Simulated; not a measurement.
## STM study: Sc2Al(001) (P6_3/mmc bulk, the cell from a database of computed structures, not from a measurement, 8 atomic planes (those closer than 0.6 Å count as one), 11 Å, Sc-terminated)

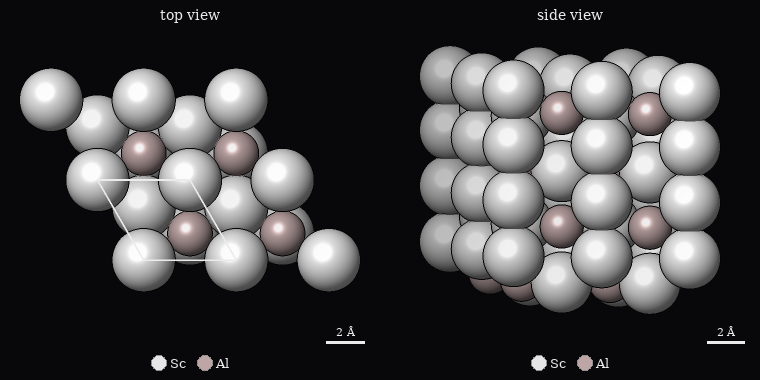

The relaxed structure from above and from the side.

Computed with an electronic-structure code, DFT PBEsol, scalar-relativistic, plane waves, PAW. Cutoff 420 eV, 15 × 15 k-points, Gaussian smearing 0.1 eV, dipole correction. The slab is a cut without reconstruction beyond its cell, at the source's lattice constants, with its lower half held fixed and the rest relaxed. No spin polarisation. The run couldn't confirm all of its levels under its output density. The run warns that the functional's potential is rough in the thin density of the vacuum, where the tip is; weak contrasts and barriers may feel it.

Tersoff–Hamann simulation (s-wave tip); biases are sample biases. Bias windows are sharp sums over the levels of the k mesh.

Input file:

```yaml
crystal:
  lattice:
    - [4.8926114, 0.0, 0.0]
    - [-2.4463057, 4.23712576, 0.0]
    - [0.0, 0.0, 30.7824862706]
  atoms:
    - { symbol: Sc, position: [0.6666666665, 0.3333333335, 0.3248600491] }
    - { symbol: Al, position: [0.3333333335, 0.6666666669, 0.3248600491] }
    - { symbol: Sc, position: [0.0, 0.0, 0.374900035] }
    - { symbol: Sc, position: [0.3333333335, 0.6666666669, 0.424940021] }
    - { symbol: Al, position: [0.6666666665, 0.3333333335, 0.424940021] }
    - { symbol: Sc, position: [0.0, 0.0, 0.474980007] }
    - { symbol: Sc, position: [0.6666666665, 0.3333333335, 0.5236851675] }
    - { symbol: Al, position: [0.3333333335, 0.6666666669, 0.5225749445] }
    - { symbol: Sc, position: [0.0, 0.0, 0.5739984836] }
    - { symbol: Sc, position: [0.3333333335, 0.6666666669, 0.6175131828] }
    - { symbol: Al, position: [0.6666666665, 0.3333333335, 0.6276569555] }
    - { symbol: Sc, position: [0.0, 0.0, 0.6703015599] }
basis:
  ecutwfc: 420
  fft_grid_basis: typed
kpoints:
  mp_grid: { grid: [15, 15, 1] }
hamiltonian:
  xc: pbesol
scf:
  occupations: { method: gaussian, width: 0.1 }
output:
  forces: true
  eigenvalues: true
  band_densities:
    - { e_range: [-2.0, -1.0] }
    - { e_range: [-1.0, -0.5] }
    - { e_range: [-0.5, -0.25] }
    - { e_range: [-0.25, 0.0] }
    - { e_range: [0.0, 0.25] }
    - { e_range: [0.25, 0.5] }
    - { e_range: [0.5, 1.0] }
    - { e_range: [1.0, 1.5] }
  band_residual_tolerance: 1.0e-05
  write_potential: true
  elf: true
  write_density: true
  volumetric_format: npy
efield:
  axis: 3
  dipole_correction: true
  ramp_width: 0.04
checkpoint:
  read: start.run
  write: ck
  compress: false
  write_wavefunctions: false
  write_every: 100000
```

Command:

```sh
dft run input.yaml --threads 1 --pin off --max-ram 2211MiB --backend cpu --events-out ev --progress --plain --runs-dir out
```

Run time of this step alone (it restarts from the relaxed density): 6.5 min on 1 thread of Arm Neoverse V2, with other jobs on the host, peak memory 1.4 GiB.

Part 1: One image

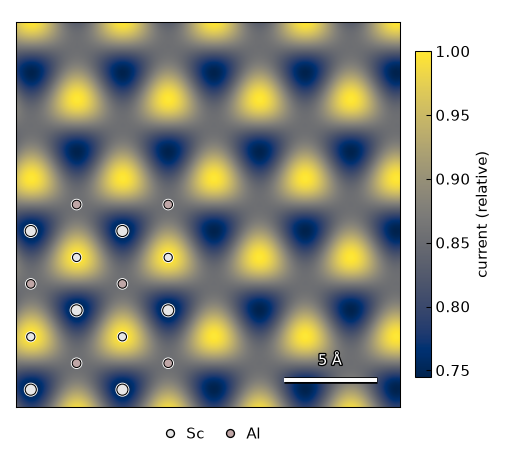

Constant-height image 5.0 Å above the topmost atom of this surface, sample bias −2.00 V. The atoms seen from above are drawn over one corner (deeper ones smaller).

Question: Assign the bright and dark features to the surface structure.

Answer: The brightest spots lie over the sites above the Sc atoms 1.6 Å below the top plane; the darkest points are over the top Sc atoms. The brightest point carries 1.3 times the current of the darkest.

Part 2: Approach curves

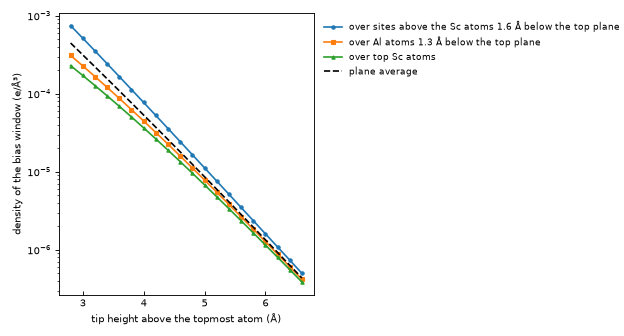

Approach curves over this surface at a sample bias of −0.50 V.

Question: How fast does the current decay, and what apparent barrier height does that imply?

Answer: Near 4 Å the plane average falls as exp(−1.80 z/Å), a factor of 6 per ångström, which gives an apparent barrier of 3.1 eV (0.952 eV Å² times the slope squared). The vacuum level lies 2.74 eV above zero bias. The apparent barrier is above 2.74 eV. At 4 Å the 0.25 eV of states nearest the highest filled state carry 80 % of the density.

Part 3: Barrier map

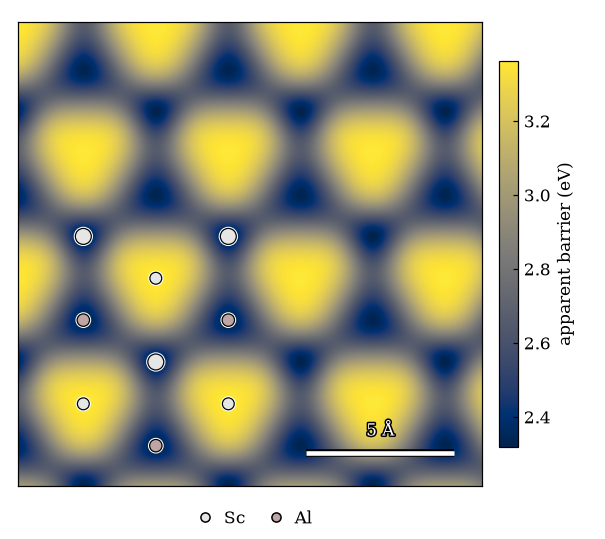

Map of the apparent barrier height, 0.952 eV Å² × (d ln I/dz)², 3.4 Å above this surface at −0.25 V; lighter colours are higher.

Question: Where is the apparent barrier highest and lowest, and over what range?

Answer: It is highest, 3.4 eV, over the sites above the Sc atoms 1.6 Å below the top plane, and lowest, 2.3 eV, over the top Sc atoms and the Al atoms 1.3 Å below the top plane. The vacuum level lies 2.74 eV above zero bias.

Part 4: Bias series

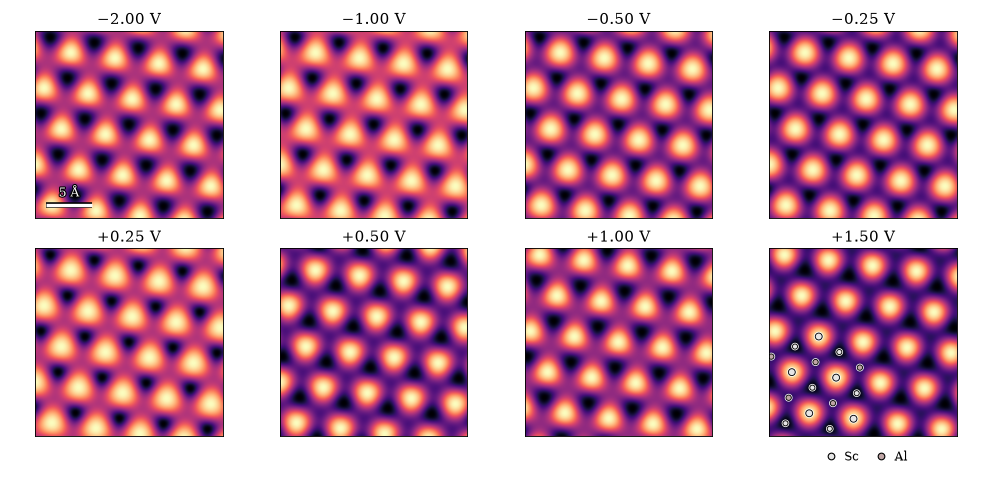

Constant-current images of this surface at 8 sample biases, each on its own colour scale; the last has the atoms seen from above drawn over one corner (deeper ones smaller).

Question: How do the images change with bias?

Answer:
| bias | set point (e/Å³) | corrugation | brightest over |
| --- | --- | --- | --- |
| −2.00 V | 3.8 × 10⁻⁵ | 17 pm | sites above the Sc atoms 1.6 Å below the top plane |
| −1.00 V | 2.8 × 10⁻⁵ | 31 pm | sites above the Sc atoms 1.6 Å below the top plane |
| −0.50 V | 2.2 × 10⁻⁵ | 34 pm | sites above the Sc atoms 1.6 Å below the top plane |
| −0.25 V | 1.7 × 10⁻⁵ | 33 pm | sites above the Sc atoms 1.6 Å below the top plane |
| +0.25 V | 2.3 × 10⁻⁵ | 46 pm | sites above the Sc atoms 1.6 Å below the top plane |
| +0.50 V | 7.1 × 10⁻⁵ | 16 pm | sites above the Sc atoms 1.6 Å below the top plane |
| +1.00 V | 3.8 × 10⁻⁴ | 21 pm | top Sc atoms |
| +1.50 V | 5.3 × 10⁻⁴ | 23 pm | top Sc atoms |

The slab has states at the Fermi level, so this model gives a current down to small biases. Its work function (top face) is 2.74 eV.
